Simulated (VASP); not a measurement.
# Structure of TlNi₂S₂

TlNi₂S₂, orthorhombic, space group Fmmm (No. 69), a = 5.069 Å, b = 5.084 Å and c = 12.383 Å. This is the relaxed structure, by LDA+U in VASP.

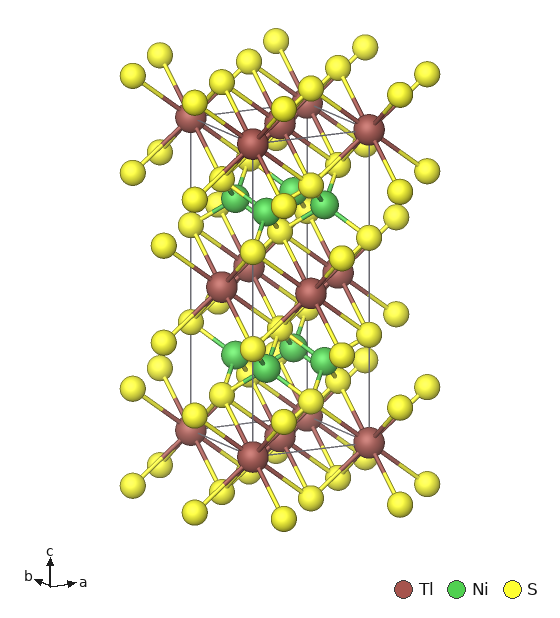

Thin lines mark the conventional cell. Atoms beyond the cell are drawn where they complete the neighbours of those inside.

Each Tl has eight S neighbours, 3.18–3.19 Å away, at the corners of a cube. Each Ni has four S neighbours, 2.15 Å away, at the corners of a tetrahedron. The TlS₈ cubes share faces and edges with one another. The NiS₄ tetrahedra share edges and corners with one another. Each S is bound to four Ni and four Tl. Taken together, the bonds run through the whole crystal in three dimensions.

The conventional cell holds 4 formula units in 319.1 Å³, which makes a density of 8.03 g/cm³. The relaxed cell's volume is 13.1 % smaller than the measured one.

The run (VASP, cell relaxation, LDA+U, spin-polarised, TlNi2S2, 10 atoms, k-mesh 4×4×4, cutoff 400 eV) took 3.2 min on 8 MPI ranks of AMD EPYC 7R43 (Zen 3), shared host.
